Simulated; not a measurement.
# FeSe2: one cell, many SCF starts, part 2 of 2

How much does the result for FeSe2 depend on the starting moments? The same cell is run from several starts. We look at FeSe$_{2}$: its experimental structure (space group Pnnm), with 6 atoms per cell. Source: COD entry 9017436; the sample's temperature and pressure aren't taken into account.

DFT PBEsol, PAW, plane waves, scalar-relativistic.

**6. Parallel moments scaled by 0.03, plain SCF**

File input.yaml:

```yaml
crystal:
  lattice:
    - [4.7885, 0.0, 0.0]
    - [0.0, 5.7782, 0.0]
    - [0.0, 0.0, 3.5821]
  atoms:
    - { symbol: Fe, position: [0.0, 0.0, 0.0], spin: 0.12 }
    - { symbol: Fe, position: [0.5, 0.5, 0.5], spin: 0.12 }
    - { symbol: Se, position: [0.2148, 0.3692, 0.0] }
    - { symbol: Se, position: [0.7852, 0.6308, 0.0] }
    - { symbol: Se, position: [0.7148, 0.1308, 0.5] }
    - { symbol: Se, position: [0.2852, 0.8692, 0.5] }
magnetization:
  spin_polarized: true
hamiltonian:
  xc: pbesol
  pseudopotentials: { kind: paw }
basis:
  ecutwfc: 420
kpoints:
  mp_grid: { grid: [4, 4, 6] }
scf:
  occupations: { method: fermi_dirac, width: 0.05 }
  lower_state_search: "off"
output:
  forces: true
  stress: true
```

Standard output, cut to the lines that bear on the results:

```text
[... 22 lines as in an earlier run ...]
Starting moments: Σ|m| = 0.24 μB on 2 of 6 sites
[... 2 lines as in an earlier run ...]
SCF iter   1: F=—  HF=-30609.099603 eV  |F-HF|=—  |Δ(HF+E_count)|=         —  Δρ=1.49e-1 (↑1.41e-1 ↓1.49e-1)  dr2=1.06e2  dr2_m=1.55e-2  M=0.074 μB ∫|m|=0.089 μB  β_m=0.30  ethr=3.10e-3  ⟨swp⟩=5.9  Hψ=13470  notcnv=0  defer=36
[...]
[... 1 line as in an earlier run ...]
[...]
[... 1 line as in an earlier run ...]
[...]
spin-set hold released at iteration 7 (site moments contracting): the magnetisation degrees of freedom join the quasi-Newton model from the next iteration; the mixer history was flushed
[...]
SCF iter  15: F=-30597.246796 eV  HF=-30597.246796 eV  |F-HF|=4.37e-9  |Δ(HF+E_count)|=   2.76e-8  Δρ=1.40e-6 (↑1.40e-6 ↓1.38e-6)  dr2=5.74e-9  dr2_m=5.37e-11  M=0.000 μB ∫|m|=0.000 μB  ethr=1.04e-10  ⟨swp⟩=3.0  Hψ=13573  notcnv=0
WARN: the starting moments were not kept: the SCF closed with an absolute magnetisation of 1.4e-5 μB, where they sum to 0.24 μB in size (2 sites). That is at most 0.1 of that sum. Measured as dr2_m measures the in/out step, that magnetisation stands 3.5e-11 eV from none, at or under the [...]
SCF converged after 15 iterations
Magnetization: 0.0000 μB (48.0000 up, 48.0000 down)
Absolute magnetization: 0.0000 μB (∫|ρ↑−ρ↓|, with the PAW one-centre terms)
Spin contamination: 0.0000 ħ² per cell (⟨S²⟩ above its minimum at these occupations)
Per-site moments (μB) at R_I (Å): [(2.5923893358645406e-6, 0.9769349532137672), (2.5923893359331363e-6, 0.9769349532137672), (-9.439517748394039e-7, 0.9769349532137672), (-9.439517748761174e-7, 0.9769349532137674), (-9.439517748969878e-7, 0.9769349532137674), (-9.439517749248305e-7, [...]
Free energy (F): -30597.246796 eV
[...]
E sigma→0 (E₀):  -30597.246182 eV
Entropy (-TS):   -0.001227 eV (-0.204 meV/atom)
Fermi energy:    13.683298 eV
[... 29 lines left out: energy terms, forces, stress ...]
```

Wall time 18 s (2 threads of an Arm CPU, shared host); peak memory 0.57 GiB.

The run ends in the same state as step 2 (non-magnetic); it took 15 iterations.

**7. Moments +- scaled by 0.4, plain SCF**

input.yaml: that of step 6 with these lines changed.

```diff
@@ -6,4 +6,4 @@
   atoms:
-    - { symbol: Fe, position: [0.0, 0.0, 0.0], spin: 0.12 }
-    - { symbol: Fe, position: [0.5, 0.5, 0.5], spin: 0.12 }
+    - { symbol: Fe, position: [0.0, 0.0, 0.0], spin: 1.6 }
+    - { symbol: Fe, position: [0.5, 0.5, 0.5], spin: -1.6 }
     - { symbol: Se, position: [0.2148, 0.3692, 0.0] }
```

Standard output, cut to the lines that bear on the results:

```text
[... 9 lines as in an earlier run ...]
Bands: 60, of which v1, the nominal top of the filled ones, is band 48 counted from 1 (47 counted from 0)
[... 12 lines as in an earlier run ...]
Starting moments: Σ|m| = 3.2 μB on 2 of 6 sites
Starting magnetic order: altermagnet, d-wave, planar spin-momentum locking; spin-degenerate planes through Γ normal to [0 1 0], [1 0 0] of the run's lattice
[... 2 lines as in an earlier run ...]
SCF iter   1: F=—  HF=-30608.186188 eV  |F-HF|=—  |Δ(HF+E_count)|=         —  Δρ=1.54e-1 (↑1.54e-1 ↓1.54e-1)  dr2=1.02e2  dr2_m=3.46e0  M=-0.000 μB ∫|m|=0.953 μB  β_m=0.30  ethr=3.10e-3  ⟨swp⟩=5.7  Hψ=15860  notcnv=0  defer=31
[...]
[... 1 line as in an earlier run ...]
[...]
[... 1 line as in an earlier run ...]
[...]
spin-set hold released at iteration 8 (site moments contracting): the magnetisation degrees of freedom join the quasi-Newton model from the next iteration; the mixer history was flushed
[...]
SCF iter  20: F=-30597.246795 eV  HF=-30597.246796 eV  |F-HF|=8.17e-8  |Δ(HF+E_count)|=   3.38e-9  Δρ=4.30e-6 (↑4.09e-6 ↓4.30e-6)  dr2=8.28e-8  dr2_m=1.62e-11  M=-0.000 μB ∫|m|=0.000 μB  ethr=7.02e-12  ⟨swp⟩=2.0  Hψ=13455  notcnv=0
WARN: the starting moments were not kept: the SCF closed with an absolute magnetisation of 7.4e-6 μB, where they sum to 3.2 μB in size (2 sites). That is at most 0.1 of that sum. Measured as dr2_m measures the in/out step, that magnetisation stands 2.5e-11 eV from none, at or under the [...]
SCF converged after 20 iterations
Magnetization: -0.0000 μB (48.0000 up, 48.0000 down)
Absolute magnetization: 0.0000 μB (∫|ρ↑−ρ↓|, with the PAW one-centre terms)
Spin contamination: 0.0000 ħ² per cell (⟨S²⟩ above its minimum at these occupations)
Per-site moments (μB) at R_I (Å): [(-3.0293155423593688e-6, 0.9769349532137672), (2.0309055452173876e-6, 0.9769349532137672), (-8.758397805544597e-8, 0.9769349532137672), (-8.758397820370851e-8, 0.9769349532137674), (3.441709806063134e-7, 0.9769349532137674), (3.4417098046294146e-7, [...]
Free energy (F): -30597.246795 eV
[...]
E sigma→0 (E₀):  -30597.246182 eV
Entropy (-TS):   -0.001227 eV (-0.204 meV/atom)
Fermi energy:    13.683313 eV
[... 29 lines left out: energy terms, forces, stress ...]
```

It took 28 s on 2 threads of an Arm CPU, shared host; peak memory 0.61 GiB.

Nothing new: the 20 iterations lead to the state found in step 2 (non-magnetic).

**8. A moment on one site alone, plain SCF**

input.yaml: that of step 7 with these lines changed.

```diff
@@ -6,4 +6,4 @@
   atoms:
-    - { symbol: Fe, position: [0.0, 0.0, 0.0], spin: 1.6 }
-    - { symbol: Fe, position: [0.5, 0.5, 0.5], spin: -1.6 }
+    - { symbol: Fe, position: [0.0, 0.0, 0.0] }
+    - { symbol: Fe, position: [0.5, 0.5, 0.5], spin: 4.0 }
     - { symbol: Se, position: [0.2148, 0.3692, 0.0] }
```

Standard output, cut to the lines that bear on the results:

```text
[... 12 lines as in an earlier run ...]
Magnetic group: BNS 10.42 (UNI 49), of the structure as read, at distance tolerance 4.6e-5 Å
[... 9 lines as in an earlier run ...]
Starting moments: Σ|m| = 4 μB on 1 of 6 sites
[... 2 lines as in an earlier run ...]
SCF iter   1: F=—  HF=-30606.271495 eV  |F-HF|=—  |Δ(HF+E_count)|=         —  Δρ=2.11e-1 (↑1.11e-1 ↓2.11e-1)  dr2=9.38e1  dr2_m=9.12e0  M=0.884 μB ∫|m|=1.438 μB  β_m=0.30  ethr=3.10e-3  ⟨swp⟩=5.9  Hψ=16031  notcnv=0  defer=6
[...]
[... 1 line as in an earlier run ...]
[...]
spin-set hold released at iteration 8 (the charge has settled, or the pull on large starting moments outlasts its swing): the magnetisation degrees of freedom join the quasi-Newton model from the next iteration; the mixer history was flushed
[...]
SCF iter  28: F=-30597.246796 eV  HF=-30597.246796 eV  |F-HF|=2.51e-8  |Δ(HF+E_count)|=   5.98e-9  Δρ=2.43e-6 (↑2.31e-6 ↓2.43e-6)  dr2=2.69e-8  dr2_m=3.89e-11  M=0.000 μB ∫|m|=0.000 μB  ethr=4.89e-11  ⟨swp⟩=2.5  Hψ=15174  notcnv=0
WARN: the starting moments were not kept: the SCF closed with an absolute magnetisation of 1.0e-5 μB, where they sum to 4 μB in size (1 site). That is at most 0.1 of that sum. Measured as dr2_m measures the in/out step, that magnetisation stands 3.0e-11 eV from none, at or under the [...]
SCF converged after 28 iterations
an eigenvalue changed by more than its tolerance at an iteration that met the thresholds in force, so the SCF went on 1 time: the last check found none over its tolerance
Magnetization: 0.0000 μB (48.0000 up, 48.0000 down)
Absolute magnetization: 0.0000 μB (∫|ρ↑−ρ↓|, with the PAW one-centre terms)
Spin contamination: 0.0000 ħ² per cell (⟨S²⟩ above its minimum at these occupations)
Per-site moments (μB) at R_I (Å): [(3.7818603686512125e-6, 0.9769349532137672), (8.037998208602125e-7, 0.9769349532137672), (-7.806679036832443e-7, 0.9769349532137672), (-7.806679037042452e-7, 0.9769349532137674), (-5.440510588657961e-7, 0.9769349532137674), (-5.440510588151642e-7, [...]
Free energy (F): -30597.246796 eV
[...]
E sigma→0 (E₀):  -30597.246182 eV
Entropy (-TS):   -0.001227 eV (-0.204 meV/atom)
Fermi energy:    13.683313 eV
[... 29 lines left out: energy terms, forces, stress ...]
```

It took 35 s on 2 threads of an Arm CPU, shared host; peak memory 0.62 GiB.

The run ends in the same state as step 2 (non-magnetic); it took 28 iterations.

**9. Parallel moments, Broyden mixing, no switch to direct minimisation**

input.yaml: that of step 8 with these lines changed.

```diff
@@ -6,3 +6,3 @@
   atoms:
-    - { symbol: Fe, position: [0.0, 0.0, 0.0] }
+    - { symbol: Fe, position: [0.0, 0.0, 0.0], spin: 4.0 }
     - { symbol: Fe, position: [0.5, 0.5, 0.5], spin: 4.0 }
@@ -24,2 +24,4 @@
   lower_state_search: "off"
+  algorithm: density_mixing
+  mixing: { algorithm: broyden, beta: 0.3 }
 output:
```

Standard output, cut to the lines that bear on the results:

```text
[... 22 lines as in an earlier run ...]
Starting moments: Σ|m| = 8 μB on 2 of 6 sites
[... 2 lines as in an earlier run ...]
SCF iter   1: F=—  HF=-30603.312429 eV  |F-HF|=—  |Δ(HF+E_count)|=         —  Δρ=2.73e-1 (↑4.85e-2 ↓2.73e-1)  dr2=8.41e1  dr2_m=1.99e1  M=1.334 μB ∫|m|=2.678 μB  β_m=0.30  ethr=3.10e-3  ⟨swp⟩=5.8  Hψ=15766  notcnv=0  defer=19
[...]
[... 1 line as in an earlier run ...]
[...]
[... 1 line as in an earlier run ...]
[...]
SCF iter  24: F=-30597.246796 eV  HF=-30597.246796 eV  |F-HF|=8.00e-11  |Δ(HF+E_count)|=  9.90e-10  Δρ=2.51e-7 (↑1.96e-7 ↓2.51e-7)  dr2=2.77e-11  dr2_m=3.54e-11  M=0.000 μB ∫|m|=0.000 μB  ethr=1.00e-12  ⟨swp⟩=1.0  Hψ=12183  notcnv=0
WARN: the starting moments were not kept: the SCF closed with an absolute magnetisation of 1.4e-5 μB, where they sum to 8 μB in size (2 sites). That is at most 0.1 of that sum. Measured as dr2_m measures the in/out step, that magnetisation stands 6.7e-11 eV from none, at or under the [...]
this state was not tested for a lower state beside it, because the mixer in use, unlike msr1, does not test its closes by its own steps (another_mixer; see scf.mixing.algorithm and scf.lower_state_search)
SCF converged after 24 iterations
Magnetization: 0.0000 μB (48.0000 up, 48.0000 down)
Absolute magnetization: 0.0000 μB (∫|ρ↑−ρ↓|, with the PAW one-centre terms)
Spin contamination: 0.0000 ħ² per cell (⟨S²⟩ above its minimum at these occupations)
Per-site moments (μB) at R_I (Å): [(3.5547084078508917e-6, 0.9769349532137672), (3.5547084079022414e-6, 0.9769349532137672), (-7.718573482731374e-7, 0.9769349532137672), (-7.718573483485667e-7, 0.9769349532137674), (-7.718573483086673e-7, 0.9769349532137674), (-7.718573482670756e-7, [...]
Free energy (F): -30597.246796 eV
[...]
E sigma→0 (E₀):  -30597.246182 eV
Entropy (-TS):   -0.001227 eV (-0.204 meV/atom)
Fermi energy:    13.683310 eV
[... 29 lines left out: energy terms, forces, stress ...]
```

Wall time 30 s (2 threads of an Arm CPU, shared host); peak memory 0.58 GiB.

Nothing new: the 24 iterations lead to the state found in step 2 (non-magnetic).

**10. The runs side by side**

| step | iterations | state | moments of Fe1 Fe2 (μB) | total (μB) | gap (eV) | pressure (GPa) | above lowest (meV/atom) |
| --- | --- | --- | --- | --- | --- | --- | --- |
| 2 | 28 | 1 | 0.00 0.00 | 0.00 | 0.42 | -5.1 | 0.0 |
| 3 | 21 | 1 | 0.00 0.00 | 0.00 | 0.42 | -5.1 | 0.0 |
| 4 | 8 | 1 | 0.00 0.00 | 0.00 | 0.42 | -5.1 | 0.0 |
| 5 | 20 | 1 | 0.00 0.00 | 0.00 | 0.42 | -5.1 | 0.0 |
| 6 | 15 | 1 | 0.00 0.00 | 0.00 | 0.42 | -5.1 | 0.0 |
| 7 | 20 | 1 | 0.00 0.00 | 0.00 | 0.42 | -5.1 | 0.0 |
| 8 | 28 | 1 | 0.00 0.00 | 0.00 | 0.42 | -5.1 | 0.0 |
| 9 | 24 | 1 | 0.00 0.00 | 0.00 | 0.42 | -5.1 | 0.0 |

States are numbered from the lowest. Starts by step: 2 parallel moments, plain SCF; 3 opposed moments +-, plain SCF; 4 no spin polarisation; 5 spin on, no moments given (the program may seed its own), plain SCF; 6 parallel moments scaled by 0.03, plain SCF; 7 moments +- scaled by 0.4, plain SCF; 8 a moment on one site alone, plain SCF; 9 parallel moments, Broyden mixing, no switch to direct minimisation.

The 8 runs of this session took 3.1 min in all, from 4.9 s to 35 s each.

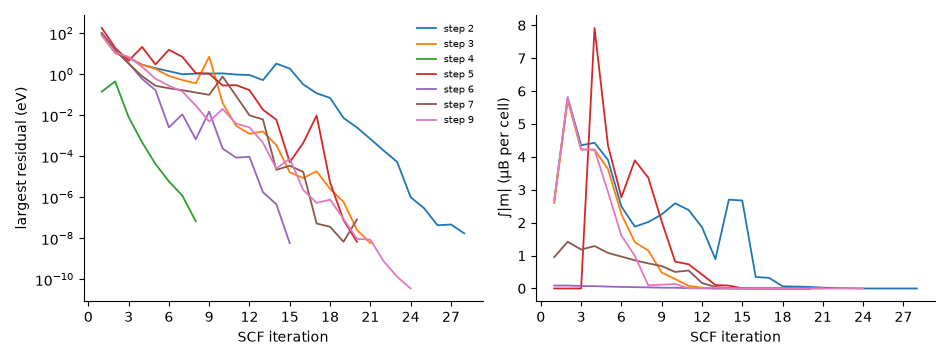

Residual and absolute moment along the iterations (7 of the 8 runs).

**11. What came out**

The summary covers parts 1 to 2.

```
                      quantity                    value
               distinct states  1 from 8 converged runs
lowest state from plain starts             non-magnetic
                  total moment         0.00 μB per cell
             gap on the k-mesh                  0.42 eV
                      pressure                 -5.1 GPa
                 largest force               0.283 eV/Å
```

**Reading.** The 8 converged runs end in 1 distinct state. Spin polarisation gains nothing here: every starting moment dies out. A lower state than any found can't be excluded.
